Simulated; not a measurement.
# C3N4: ab initio molecular dynamics, part 3 of 3

The task, for C3N4: run short molecular dynamics at set temperatures.

DFT PBE, scalar-relativistic, plane waves, PAW. Earlier steps stand in the parts before.

### Step 16. Traces and frames

One row in 16; energies are changes from the first frame, and the pressure holds the kinetic part:

| time (fs) | T (K) | potential (meV/atom) | pressure (GPa) |
| --- | --- | --- | --- |
| 0.0 | 2893 | 0.0 | -11.2 |
| 32.0 | 2421 | 310.0 | 1.8 |
| 64.0 | 2220 | 307.5 | -1.0 |
| 96.0 | 2109 | 295.3 | 2.7 |
| 128.0 | 2712 | 178.9 | -5.9 |
| 160.0 | 3042 | 272.4 | 12.6 |
| 192.0 | 3592 | 323.3 | 4.3 |
| 224.0 | 3515 | 287.5 | 2.4 |
| 256.0 | 3368 | 357.9 | 14.1 |
| 288.0 | 3456 | 431.0 | 11.3 |
| 320.0 | 3414 | 265.7 | -2.7 |
| 352.0 | 3753 | 329.9 | 21.1 |
| 384.0 | 2985 | 381.2 | 6.5 |
| 416.0 | 3798 | 227.1 | 2.6 |
| 448.0 | 3310 | 249.8 | 5.4 |
| 480.0 | 3523 | 324.6 | 5.7 |
| 512.0 | 2245 | 347.2 | 3.1 |
| 544.0 | 2969 | 349.7 | 6.8 |
| 576.0 | 2804 | 218.8 | -1.8 |

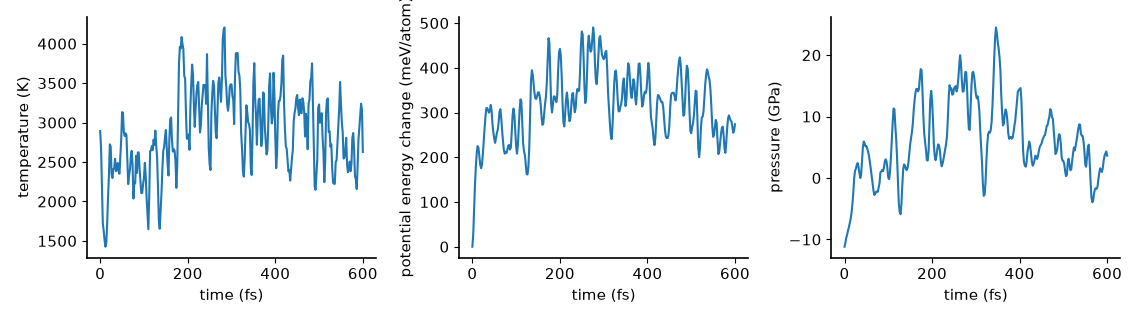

Traces against time.

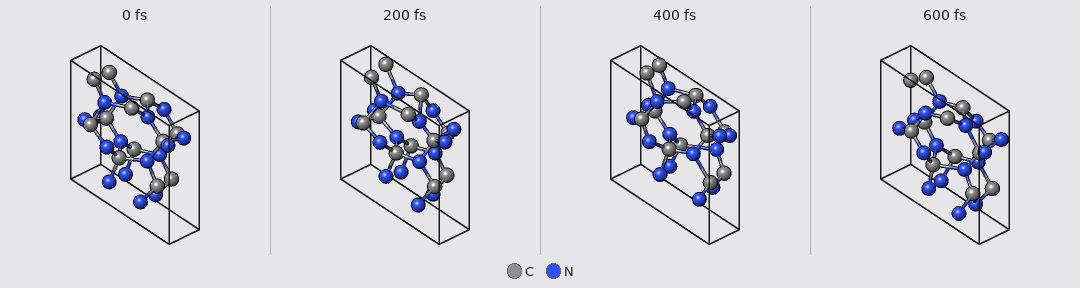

Four frames. Bonds are those of the first frame, kept until they stretch by 40 %. Each atom of the cell is drawn once.

Frames as positions (Å) and forces (eV/Å):

```xyz
28
Lattice="0.000 0.000 -4.939 3.287 -5.693 0.000 -6.574 0.000 0.000" Properties=species:S:1:pos:R:3:forces:R:3 pbc="T T T" time_fs=400.0 T_K=2825
C    -1.210   -2.328   -0.313   -3.024    0.687   -0.444
C    -1.425   -2.589   -2.897    2.568    2.789    3.479
C    -2.101   -4.899   -0.363   -4.909   -3.208    4.111
C    -2.254   -4.700   -2.578   -3.546   -3.530   -1.861
C     0.235   -4.777   -0.135   -1.061   -1.509    3.368
C     0.343   -4.859   -2.596    1.723    5.901    3.034
C    -4.184   -3.544   -1.247   -0.836   -1.001   -4.034
C    -4.261   -3.740   -3.767    0.402   -0.313   -2.801
C    -3.232   -1.244   -1.456    0.365    1.749    1.852
C    -3.213   -1.392   -4.043   -2.849    2.339   -0.474
C    -5.821   -1.600   -1.713    0.522    2.031    3.179
C    -5.793   -1.719   -4.096    1.245    5.655    2.483
N    -6.573   -1.709   -0.317    0.341   -3.092   -3.525
N    -6.558   -2.038   -2.865    2.441   -0.354    1.074
N    -3.442   -4.016   -0.240    0.689   -0.861    1.990
N    -3.555   -3.921   -2.643    2.322   -1.568    4.513
N    -3.292   -0.429   -0.183   -0.122   -6.975    0.416
N    -2.979   -0.388   -2.522   -4.481   -9.990   -1.630
N     0.854   -4.526   -1.242    6.421    6.786   -5.782
N     1.089   -4.625   -3.735    2.664    5.259   -3.820
N    -1.993   -2.128   -1.501   -0.146    0.252    0.366
N    -1.977   -1.825   -4.006    5.253   -4.908   -0.670
N    -2.131   -5.597   -1.528   -1.096   -1.759   -2.098
N    -2.518   -5.875   -3.936    0.782    1.014   -1.449
N    -1.014   -4.300    0.036   -0.607    6.639   -1.129
N    -1.224   -3.933   -2.764    1.216    0.205    0.776
N    -4.492   -1.991   -1.364   -0.009   -3.921   -2.844
N    -4.234   -2.306   -4.066   -6.269    1.684    1.919
28
Lattice="0.000 0.000 -4.939 3.287 -5.693 0.000 -6.574 0.000 0.000" Properties=species:S:1:pos:R:3:forces:R:3 pbc="T T T" time_fs=600.0 T_K=2627
C    -0.532   -2.467    0.025    0.155    4.601   -0.372
C    -0.470   -2.087   -2.494   -4.838   -2.702   -0.036
C    -1.531   -4.450    0.067    2.700   -7.081    1.059
C    -1.260   -4.752   -2.380   -5.536    0.928    0.327
C     1.147   -4.562    0.209    1.698    3.077   -5.728
C     1.011   -4.357   -2.418    3.561   -2.086    1.156
C    -3.499   -3.381   -1.279    0.786   -2.844    0.569
C    -3.318   -3.361   -3.737   -0.136   -1.858    1.822
C    -2.565   -1.150   -1.216    2.516    4.373   -1.375
C    -2.464   -1.232   -3.610    0.531    4.914   -1.651
C    -4.994   -1.171   -1.001    0.114   -2.125   -0.615
C    -5.272   -1.182   -3.584    3.122    2.396   -2.710
N    -5.700   -1.643    0.099   -2.722   -1.515    1.622
N    -5.708   -1.841   -2.499   -1.130    2.791    1.764
N    -2.567   -3.705   -0.019   -7.000    3.505    0.812
N    -2.741   -3.967   -2.463   -0.264    1.716    0.913
N    -2.425   -0.149   -0.054   -1.123   -5.496    1.390
N    -2.391   -0.185   -2.592   -0.929   -2.391    3.109
N     1.822   -4.069   -1.140   -0.860   -0.144   -1.260
N     1.924   -4.008   -3.689   -3.880   -1.715    0.406
N    -1.332   -1.883   -1.370    2.744   -0.687    2.024
N    -1.335   -2.010   -3.792    6.282   -0.200    2.762
N    -1.815   -5.509   -0.991    3.660    0.604   -3.940
N    -1.532   -5.450   -3.560   -0.046   -2.742   -0.875
N    -0.299   -3.792    0.061   -0.161   -0.371    0.774
N    -0.273   -3.838   -2.280    0.763   -0.486   -1.887
N    -3.748   -2.002   -1.178    2.521    4.595    0.918
N    -3.494   -2.017   -3.530   -2.531    0.943   -0.978
```

Pair distribution functions g(r) over the second half, up to half the cell's height:

```csv
r (Å),C-N,N-N,C-C
1.15,0.0,0.0,0.0
1.25,0.9,0.0,0.0
1.35,4.0,0.0,0.0
1.45,5.3,0.0,0.0
1.55,3.7,0.0,0.0
1.65,1.5,0.0,0.0
1.75,0.7,0.0,0.0
1.85,0.3,0.0,0.0
1.95,0.1,0.0,0.0
2.05,0.1,0.2,0.0
2.15,0.0,0.8,0.0
2.25,0.0,1.9,0.5
2.35,0.1,3.7,1.9
```

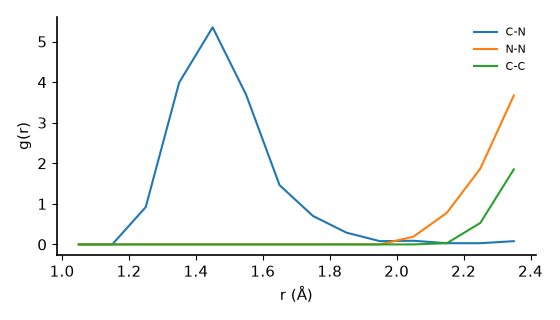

Pair distribution functions, second half of the run.

### Step 17. The last frame on a finer mesh

input.yaml reads:

```yaml
crystal:
  lattice:
    - [0.0, 0.0, -4.9390073471]
    - [3.2870355421, -5.6933125652, 0.0]
    - [-6.5740710842, 0.0, 0.0]
  atoms:
    - { symbol: C, position: [0.9949395094, 0.4333101327, 0.2975051161] }
    - { symbol: C, position: [0.5049653857, 0.3666126346, 0.2548342233] }
    - { symbol: C, position: [0.9864997067, 0.7816092481, 0.6236683597] }
    - { symbol: C, position: [0.4818438677, 0.8346460047, 0.6090484181] }
    - { symbol: C, position: [0.9576229067, 0.8013463127, 0.2261890261] }
    - { symbol: C, position: [0.4895850919, 0.7652638343, 0.2289214071] }
    - { symbol: C, position: [0.2588998338, 0.5937958211, 0.8291812972] }
    - { symbol: C, position: [0.7565633588, 0.5903703767, 0.7998685297] }
    - { symbol: C, position: [0.2461500251, 0.2020183704, 0.4912501001] }
    - { symbol: C, position: [0.7309016215, 0.2163974897, 0.4830641134] }
    - { symbol: C, position: [0.2026680547, 0.2056462993, 0.8624302142] }
    - { symbol: C, position: [0.725575624, 0.207536889, 0.9057709772] }
    - { symbol: "N", position: [0.980042349, 0.2885966583, 0.0113193053] }
    - { symbol: "N", position: [0.5059186899, 0.3234020566, 0.0299030598] }
    - { symbol: "N", position: [0.0039251119, 0.6507902305, 0.7159434046] }
    - { symbol: "N", position: [0.4986660036, 0.6968059311, 0.7653819901] }
    - { symbol: "N", position: [0.0109051213, 0.0261111501, 0.3819008948] }
    - { symbol: "N", position: [0.5248057099, 0.0325221926, 0.3800260218] }
    - { symbol: "N", position: [0.2308239238, 0.7147710606, 0.080203322] }
    - { symbol: "N", position: [0.7469591755, 0.7039319113, 0.0593274964] }
    - { symbol: "N", position: [0.2774185792, 0.3307644691, 0.3679591757] }
    - { symbol: "N", position: [0.7677729977, 0.3530604911, 0.3795495445] }
    - { symbol: "N", position: [0.200735568, 0.967711204, 0.7598803522] }
    - { symbol: "N", position: [0.7208874948, 0.9573130517, 0.7116203743] }
    - { symbol: "N", position: [0.987645851, 0.6660585013, 0.3784472239] }
    - { symbol: "N", position: [0.4615585129, 0.674210674, 0.3786080473] }
    - { symbol: "N", position: [0.2386020654, 0.3515714901, 0.7458905556] }
    - { symbol: "N", position: [0.7147301259, 0.3541966574, 0.7085255649] }
basis:
  ecutwfc: 420
kpoints:
  mp_grid: { grid: [6, 6, 6] }
hamiltonian:
  xc: pbe
scf:
  occupations: { method: fermi_dirac, width: 0.2585 }
output:
  forces: true
  stress: true
  eigenvalues: true
  populations: true
```

The run is started by

```
$ dft run input.yaml --threads 4 --pin off --max-ram 9216MiB --backend cpu --events-out ev --progress --plain --runs-dir out
```

Log, cut to the lines that bear on the results:

```text
Warning: RAYON_NUM_THREADS=4 ignored (pool sized by the plan → 4); use --threads N
band count auto-derived: 96 (N_el = 128.0; filled up to band 64; 92 by the electrons, moments and atoms)
[...]
Pseudopotentials: kind: paw
Pseudopotential: C, paw, valence charge 4, recommended cutoff 420 eV (normal), C.paw
Pseudopotential: N, paw, valence charge 5, recommended cutoff 420 eV (normal), N.paw
Functional definition: PBE
[...]
Crystal: 28 atoms, lattice volume = 184.858 Å³
[...]
     8      C      3.6430
     9      C      3.6376
    10      C      3.6145
    11      C      3.6239
    12      N      5.1630
    13      N      5.1804
    14      N      5.1901
    15      N      5.2996
    16      N      5.2920
    17      N      5.2878
    18      N      5.2414
    19      N      5.2132
    20      N      5.2108
    21      N      5.1892
    22      N      5.2015
    23      N      5.2010
    24      N      5.1754
    25      N      5.2336
    26      N      5.1509
    27      N      5.2577
  spilling = 0.008108 (of n_electrons = 128.000000)
```

Wall time 95 s (4 threads of Arm Neoverse V1, shared host); peak memory 1.6 GiB.

Site by site:

```csv
atom,Löwdin electrons
C1,3.63
C2,3.62
C3,3.60
C4,3.64
C5,3.61
C6,3.62
C7,3.62
C8,3.62
C9,3.64
C10,3.64
C11,3.61
C12,3.62
N13,5.16
N14,5.18
N15,5.19
N16,5.30
N17,5.29
N18,5.29
N19,5.24
N20,5.21
N21,5.21
N22,5.19
N23,5.20
N24,5.20
N25,5.18
N26,5.23
N27,5.15
N28,5.26
```

The Löwdin counts miss 1.04 of the 128 electrons, which the atomic orbitals do not span, so they are no charges.

Against the trajectory's mesh the free energy moves by +7.5 meV/atom and the forces by up to 0.106 eV/Å.

### Step 18. Results

What follows sums up all 3 parts.

| quantity | value |
| --- | --- |
| mean temperature, second half (300 K run) | 280 K, spread 35 K |
| mean pressure, second half (300 K run) | 1.8 GPa |
| mean potential energy above the perfect cell (300 K run) | 36 meV/atom |
| mean square move, first to last frame (300 K run) | C 0.00, N 0.00 Å² |
| mean temperature, second half (900 K run) | 866 K, spread 103 K |
| mean pressure, second half (900 K run) | -1.6 GPa |
| mean potential energy above the perfect cell (900 K run) | 114 meV/atom |
| mean square move, first to last frame (900 K run) | C 0.01, N 0.02 Å² |
| mean temperature, second half (3000 K run) | 2948 K, spread 426 K |
| mean pressure, second half (3000 K run) | 6.3 GPa |
| mean potential energy above the perfect cell (3000 K run) | 434 meV/atom |
| mean square move, first to last frame (3000 K run) | C 0.05, N 0.05 Å² |

**Reading.** Over the second half of the 300 K run the temperature averages 280 K, with a standard deviation of 35 K. Among the stored frames no atom gets farther than 0.2 Å from its first place (drift of the whole removed), against a shortest distance of 1.46 Å, so within this short run the atoms stay near their sites. The coarse mesh of the trajectory leaves force errors of up to 0.04 eV/Å. Over the second half of the 900 K run the temperature averages 866 K, with a standard deviation of 103 K. Among the stored frames no atom gets farther than 0.3 Å from its first place (drift of the whole removed), against a shortest distance of 1.41 Å, so within this short run the atoms stay near their sites.
